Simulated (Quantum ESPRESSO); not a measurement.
# Carriers in MgO, part 2 of 5

Aim: where do the bands of MgO have their extrema, how heavy are electrons and holes, and what Seebeck coefficient follows?

Quantum ESPRESSO 7.5; DFT PBEsol, scalar-relativistic, plane waves, PseudoDojo norm-conserving pseudopotentials.

So far, gap on the ground-state mesh (eV): step 2 (a first look on a coarse mesh) 3.35.

### 3. Relaxation

Gaps and masses hang on the geometry, which is therefore relaxed at this level first.

File relax.in:

```
&CONTROL
  calculation   = 'vc-relax'
  prefix        = 'x'
  outdir        = './tmp'
  pseudo_dir    = './pseudo'
  tprnfor       = .true.
  tstress       = .true.
  forc_conv_thr = 2.0d-05
  etot_conv_thr = 1.0d-07
  nstep         = 40
/
&SYSTEM
  ibrav       = 0
  nat         = 4
  ntyp        = 2
  ecutwfc     = 84.0
  occupations = 'fixed'
  nbnd        = 18
/
&ELECTRONS
  conv_thr         = 1.0d-11
  mixing_beta      = 0.7
  electron_maxstep = 100
/
&IONS
/
&CELL
  press_conv_thr = 0.1
/
ATOMIC_SPECIES
 Mg     24.3050  Mg.upf
 O      15.9990  O.upf
CELL_PARAMETERS angstrom
     3.486378037    0.000000000    0.000000000
    -1.743189018    3.019291947    0.000000000
     0.000000000    0.000000000    4.178041000
ATOMIC_POSITIONS crystal
 Mg     0.666666667   0.333333333   0.750000000
 Mg     0.333333333   0.666666667   0.250000000
 O      0.666666667   0.333333333   0.250000000
 O      0.333333333   0.666666667   0.750000000
K_POINTS automatic
 9 9 6 0 0 0
```

Command:

```sh
OMP_NUM_THREADS=1 mpirun -n 4 pw.x -nk 4 -in relax.in > relax.out
```

The log of the run:

```text
[banner, memory and clock lines left out]
Program PWSCF v.7.5

     Message from routine setup:
     using ibrav=0 with symmetry is DISCOURAGED, use correct ibrav instead

     G-vector sticks info

     bravais-lattice index     =            0
     lattice parameter (alat)  =       6.5883  a.u.
     unit-cell volume          =     296.7897 (a.u.)^3
     number of atoms/cell      =            4
     number of atomic types    =            2
     number of electrons       =        32.00
     number of Kohn-Sham states=           18
     kinetic-energy cutoff     =      84.0000  Ry
     charge density cutoff     =     336.0000  Ry
     scf convergence threshold =      1.0E-11
     mixing beta               =       0.7000
     number of iterations used =            8  plain     mixing
     energy convergence thresh.=      1.0E-07
     force convergence thresh. =      2.0E-05
     press convergence thresh. =      1.0E-01
     Exchange-correlation= PBESOL
                           (   1   4  10   8   0   0   0)
     nstep                     =           40

     celldm(1)=   6.588300  celldm(2)=   0.000000  celldm(3)=   0.000000
     celldm(4)=   0.000000  celldm(5)=   0.000000  celldm(6)=   0.000000

     crystal axes: (cart. coord. in units of alat)
               a(1) = (   1.000000   0.000000   0.000000 )
               a(2) = (  -0.500000   0.866025   0.000000 )
               a(3) = (   0.000000   0.000000   1.198390 )

     reciprocal axes: (cart. coord. in units 2 pi/alat)
               b(1) = (  1.000000  0.577350 -0.000000 )
               b(2) = (  0.000000  1.154701  0.000000 )
               b(3) = (  0.000000 -0.000000  0.834453 )

     PseudoPot. # 1 for Mg read from file:
     ./pseudo/Mg.upf
     Pseudo is Norm-conserving, Zval = 10.0
     Using radial grid of 1510 points,  4 beta functions with:
                l(1) =   0
                l(2) =   0
                l(3) =   1
                l(4) =   1

     PseudoPot. # 2 for O  read from file:
     ./pseudo/O.upf
     Pseudo is Norm-conserving + core correction, Zval =  6.0
     Using radial grid of  936 points,  5 beta functions with:
                l(1) =   0
                l(2) =   0
                l(3) =   1
                l(4) =   1
                l(5) =   2

     atomic species   valence    mass     pseudopotential
     Mg               10.00    24.30500     Mg( 1.00)
     O                 6.00    15.99900     O ( 1.00)

     24 Sym. Ops., with inversion, found (12 have fractional translation)

   Cartesian axes

     site n.     atom                  positions (alat units)
         1        Mg     tau(   1) = (   0.5000000   0.2886751   0.8987926  )
         2        Mg     tau(   2) = (  -0.0000000   0.5773503   0.2995975  )
         3        O      tau(   3) = (   0.5000000   0.2886751   0.2995975  )
         4        O      tau(   4) = (  -0.0000000   0.5773503   0.8987926  )

     number of k points=    48
                       cart. coord. in units 2pi/alat
        k(    1) = (   0.0000000   0.0000000   0.0000000), wk =   0.0041152
        k(    2) = (   0.0000000   0.0000000   0.1390755), wk =   0.0082305
        k(    3) = (   0.0000000   0.0000000   0.2781509), wk =   0.0082305
        k(    4) = (   0.0000000   0.0000000  -0.4172264), wk =   0.0041152
        k(    5) = (   0.0000000   0.1283001   0.0000000), wk =   0.0246914
        k(    6) = (   0.0000000   0.1283001   0.1390755), wk =   0.0493827
        k(    7) = (   0.0000000   0.1283001   0.2781509), wk =   0.0493827
        k(    8) = (   0.0000000   0.1283001  -0.4172264), wk =   0.0246914
        k(    9) = (   0.0000000   0.2566001   0.0000000), wk =   0.0246914
        k(   10) = (   0.0000000   0.2566001   0.1390755), wk =   0.0493827
        k(   11) = (   0.0000000   0.2566001   0.2781509), wk =   0.0493827
        k(   12) = (   0.0000000   0.2566001  -0.4172264), wk =   0.0246914
        k(   13) = (   0.0000000   0.3849002   0.0000000), wk =   0.0246914
        k(   14) = (   0.0000000   0.3849002   0.1390755), wk =   0.0493827
        k(   15) = (   0.0000000   0.3849002   0.2781509), wk =   0.0493827
        k(   16) = (   0.0000000   0.3849002  -0.4172264), wk =   0.0246914
[...]
Dense  grid:    30725 G-vectors     FFT dimensions: (  40,  40,  48)

     Initial potential from superposition of free atoms

     starting charge      31.9984, renormalised to      32.0000
     Starting wfcs are   18 randomized atomic wfcs

     per-process dynamical memory:    36.7 Mb

     Self-consistent Calculation

     iteration #  1     ecut=    84.00 Ry     beta= 0.70
     Davidson diagonalization with overlap
     ethr =  1.00E-02,  avg # of iterations =  4.1

     total energy              =    -303.20374911 Ry
     estimated scf accuracy    <       0.95346774 Ry

     iteration #  2     ecut=    84.00 Ry     beta= 0.70
     Davidson diagonalization with overlap
     ethr =  2.98E-03,  avg # of iterations =  2.5

     total energy              =    -303.45654769 Ry
     estimated scf accuracy    <       0.95172860 Ry

     iteration #  3     ecut=    84.00 Ry     beta= 0.70
     Davidson diagonalization with overlap
     ethr =  2.97E-03,  avg # of iterations =  2.1

     total energy              =    -303.62757392 Ry
     estimated scf accuracy    <       0.00483635 Ry

     iteration #  4     ecut=    84.00 Ry     beta= 0.70
     Davidson diagonalization with overlap
     ethr =  1.51E-05,  avg # of iterations =  3.5

     total energy              =    -303.62878609 Ry
     estimated scf accuracy    <       0.00457518 Ry

     iteration #  5     ecut=    84.00 Ry     beta= 0.70
     Davidson diagonalization with overlap
     ethr =  1.43E-05,  avg # of iterations =  2.0

     total energy              =    -303.62915425 Ry
     estimated scf accuracy    <       0.00023254 Ry

     iteration #  6     ecut=    84.00 Ry     beta= 0.70
     Davidson diagonalization with overlap
     ethr =  7.27E-07,  avg # of iterations =  2.2

     total energy              =    -303.62923242 Ry
     estimated scf accuracy    <       0.00003080 Ry

     iteration #  7     ecut=    84.00 Ry     beta= 0.70
     Davidson diagonalization with overlap
     ethr =  9.63E-08,  avg # of iterations =  2.0

     total energy              =    -303.62923489 Ry
     estimated scf accuracy    <       0.00000203 Ry

     iteration #  8     ecut=    84.00 Ry     beta= 0.70
     Davidson diagonalization with overlap
     ethr =  6.35E-09,  avg # of iterations =  2.0

     total energy              =    -303.62923527 Ry
     estimated scf accuracy    <          8.7E-09 Ry

[...]
b(2) = (  0.000000  1.152698 -0.000000 )
               b(3) = (  0.000000  0.000000  0.831239 )

     PseudoPot. # 1 for Mg read from file:
     ./pseudo/Mg.upf
     Pseudo is Norm-conserving, Zval = 10.0
     Using radial grid of 1510 points,  4 beta functions with:
                l(1) =   0
                l(2) =   0
                l(3) =   1
                l(4) =   1

     PseudoPot. # 2 for O  read from file:
     ./pseudo/O.upf
     Pseudo is Norm-conserving + core correction, Zval =  6.0
     Using radial grid of  936 points,  5 beta functions with:
                l(1) =   0
                l(2) =   0
                l(3) =   1
                l(4) =   1
                l(5) =   2

     atomic species   valence    mass     pseudopotential
     Mg               10.00    24.30500     Mg( 1.00)
     O                 6.00    15.99900     O ( 1.00)

     24 Sym. Ops., with inversion, found (12 have fractional translation)

   Cartesian axes

     site n.     atom                  positions (alat units)
         1        Mg     tau(   1) = (   0.5008688   0.2891767   0.9022672  )
         2        Mg     tau(   2) = (  -0.0000000   0.5783535   0.3007557  )
         3        O      tau(   3) = (   0.5008688   0.2891767   0.3007557  )
         4        O      tau(   4) = (  -0.0000000   0.5783535   0.9022672  )

     number of k points=    48
                       cart. coord. in units 2pi/alat
[...]
k(   41) = (   0.2218367   0.5123100  -0.0000000), wk =   0.0493827
        k(   42) = (   0.2218367   0.5123100   0.1385399), wk =   0.0987654
        k(   43) = (   0.2218367   0.5123100   0.2770798), wk =   0.0987654
        k(   44) = (   0.2218367   0.5123100  -0.4156197), wk =   0.0493827
        k(   45) = (   0.3327551   0.5763488  -0.0000000), wk =   0.0082305
        k(   46) = (   0.3327551   0.5763488   0.1385399), wk =   0.0164609
        k(   47) = (   0.3327551   0.5763488   0.2770798), wk =   0.0164609
        k(   48) = (   0.3327551   0.5763488  -0.4156197), wk =   0.0082305

     Dense  grid:    31061 G-vectors     FFT dimensions: (  40,  40,  48)

     Initial potential from superposition of free atoms

     starting charge      31.9984, renormalised to      32.0000
     Starting wfcs are   18 randomized atomic wfcs

     per-process dynamical memory:    36.4 Mb

     Self-consistent Calculation

[...]
total energy              =    -303.62927091 Ry
[...]
iteration #  6     ecut=    84.00 Ry     beta= 0.70
     Davidson diagonalization with overlap
     ethr =  4.63E-07,  avg # of iterations =  2.1

     total energy              =    -303.62932270 Ry
     estimated scf accuracy    <       0.00002544 Ry

     iteration #  7     ecut=    84.00 Ry     beta= 0.70
     Davidson diagonalization with overlap
     ethr =  7.95E-08,  avg # of iterations =  2.0

     total energy              =    -303.62932456 Ry
     estimated scf accuracy    <       0.00000178 Ry

     iteration #  8     ecut=    84.00 Ry     beta= 0.70
     Davidson diagonalization with overlap
     ethr =  5.55E-09,  avg # of iterations =  2.0

     total energy              =    -303.62932495 Ry
     estimated scf accuracy    <          8.9E-10 Ry

     iteration #  9     ecut=    84.00 Ry     beta= 0.70
     Davidson diagonalization with overlap
     ethr =  2.79E-12,  avg # of iterations =  4.0

     total energy              =    -303.62932495 Ry
     estimated scf accuracy    <          5.4E-10 Ry

     iteration # 10     ecut=    84.00 Ry     beta= 0.70
     Davidson diagonalization with overlap
     ethr =  1.69E-12,  avg # of iterations =  1.0

     total energy              =    -303.62932495 Ry
     estimated scf accuracy    <          6.3E-10 Ry

     iteration # 11     ecut=    84.00 Ry     beta= 0.70
     Davidson diagonalization with overlap
     ethr =  1.69E-12,  avg # of iterations =  2.0

     total energy              =    -303.62932495 Ry
     estimated scf accuracy    <          5.6E-12 Ry

     iteration # 12     ecut=    84.00 Ry     beta= 0.70
     Davidson diagonalization with overlap
     ethr =  1.00E-13,  avg # of iterations =  2.0

     total energy              =    -303.62932495 Ry
     estimated scf accuracy    <          5.2E-13 Ry

     iteration # 13     ecut=    84.00 Ry     beta= 0.70
     Davidson diagonalization with overlap
     ethr =  1.00E-13,  avg # of iterations =  1.0

     End of self-consistent calculation

[...]
k =-0.0000-0.0000-0.4156 (  3912 PWs)   bands (ev):

[...]
k = 0.1109 0.5763-0.0000 (  3902 PWs)   bands (ev):

[...]
k = 0.1109 0.5763 0.1385 (  3898 PWs)   bands (ev):

[...]
k = 0.1109 0.5763 0.2771 (  3873 PWs)   bands (ev):

[...]
k = 0.1109 0.5763-0.4156 (  3862 PWs)   bands (ev):

[...]
k = 0.2218 0.3842-0.0000 (  3902 PWs)   bands (ev):

[...]
k = 0.2218 0.3842 0.1385 (  3881 PWs)   bands (ev):

[...]
k = 0.2218 0.3842 0.2771 (  3882 PWs)   bands (ev):

[...]
k = 0.2218 0.3842-0.4156 (  3890 PWs)   bands (ev):

[...]
k = 0.2218 0.5123-0.0000 (  3899 PWs)   bands (ev):

[...]
12.9703  15.7493

          k = 0.2218 0.5123 0.1385 (  3879 PWs)   bands (ev):

[...]
13.0481  14.7236

          k = 0.2218 0.5123 0.2771 (  3881 PWs)   bands (ev):

[...]
13.2754  14.1622

          k = 0.2218 0.5123-0.4156 (  3878 PWs)   bands (ev):

[...]
13.6524  13.6524

          k = 0.3328 0.5763-0.0000 (  3900 PWs)   bands (ev):

   -65.9811 -65.9811 -32.9977 -32.9824 -32.9824 -32.9613 -32.9613 -32.9560
    -9.8515  -9.8515   2.3098   3.7561   3.7561   4.1335   4.1335   5.0512
    13.0959  14.8241

          k = 0.3328 0.5763 0.1385 (  3891 PWs)   bands (ev):

   -65.9811 -65.9811 -32.9949 -32.9928 -32.9928 -32.9588 -32.9514 -32.9514
    -9.8315  -9.8315   2.4479   3.1286   3.1286   4.7664   4.7664   4.7963
    13.2030  14.7207

          k = 0.3328 0.5763 0.2771 (  3885 PWs)   bands (ev):

   -65.9811 -65.9811 -33.0053 -33.0053 -32.9872 -32.9664 -32.9399 -32.9399
    -9.7910  -9.7910   2.5555   2.5555   2.8481   4.1766   5.3507   5.3507
    13.5054  14.3979

          k = 0.3328 0.5763-0.4156 (  3864 PWs)   bands (ev):

   -65.9811 -65.9811 -33.0101 -33.0101 -32.9768 -32.9768 -32.9356 -32.9356
    -9.7705  -9.7705   2.3432   2.3432   3.4605   3.4605   5.5689   5.5689
    13.9419  13.9419

     highest occupied, lowest unoccupied level (ev):     5.9421    9.2474

!    total energy              =    -303.62932495 Ry
     estimated scf accuracy    <          7.2E-14 Ry

     The total energy is the sum of the following terms:
     one-electron contribution =    -181.80860235 Ry
     hartree contribution      =      96.92021722 Ry
     xc contribution           =     -48.10867078 Ry
     ewald contribution        =    -170.63226905 Ry

     convergence has been achieved in  13 iterations

     Forces acting on atoms (cartesian axes, Ry/au):

     atom    1 type  1   force =     0.00000000    0.00000000    0.00000000
     atom    2 type  1   force =    -0.00000000    0.00000000   -0.00000000
     atom    3 type  2   force =     0.00000000    0.00000000   -0.00000000
     atom    4 type  2   force =    -0.00000000   -0.00000000   -0.00000000

     Total force =     0.000000     Total SCF correction =     0.000000

     Computing stress (Cartesian axis) and pressure

          total   stress  (Ry/bohr**3)                   (kbar)     P=        0.11
   0.00000056  -0.00000000   0.00000000            0.08       -0.00        0.00
  -0.00000000   0.00000056   0.00000000           -0.00        0.08        0.00
  -0.00000000  -0.00000000   0.00000107           -0.00       -0.00        0.16

     XML data file, charge density, pseudopotentials, collected wavefunctions
```

Elapsed: 71 s, on 4 MPI ranks of Arm Neoverse V1, shared host; peak memory 0.08 GiB.

Relaxation path:

```csv
step,energy less that of the first step (eV),largest force (eV/Å),volume (Å³)
1,0.0000,0.0000,43.98
2,-0.0010,0.0000,44.20
3,-0.0011,0.0000,44.31
4,-0.0011,0.0000,44.31
5,-0.0011,0.0000,44.30
6,-0.0011,0.0000,44.30
7,-0.0012,0.0000,44.30
```

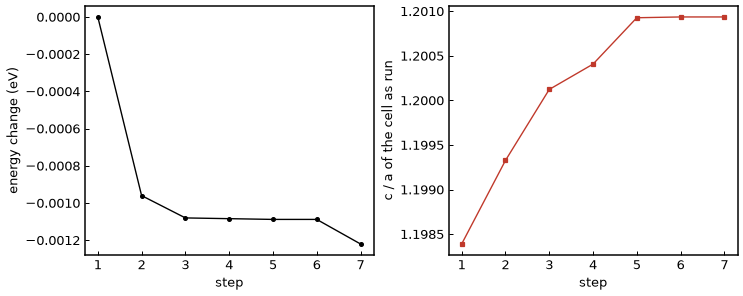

Energy and cell shape along the relaxation.

```
conventional cell, symmetrised  before  after  change
                         a (Å)   3.486  3.492  +0.2 %
                         b (Å)   3.486  3.492  +0.2 %
                         c (Å)   4.178  4.194  +0.4 %
              volume (Å³/atom)   10.99  11.08  +0.7 %
```

This step gave:

```
free energy                  : -4131.0874 eV
energy per atom              : -1032.7719 eV
volume per atom              : 11.08 Å³
pressure                     : 0.01067 GPa
gap on the ground-state mesh : 3.305 eV
```

The cell grew by 0.7 % in volume.

[end of part 2 of 5]

[Launcher and loader lines and one remark on files are left out of these logs.]

[Logs are printed without paths, hosts, clocks, repeated set-up lines and the standing remarks that a program may print on its own settings, such as how far it seeks lower states.]

[Hosts, paths, dates, database ids (printed as entryN), source tags and the programs' standing remarks are cut or masked in the printed files.]
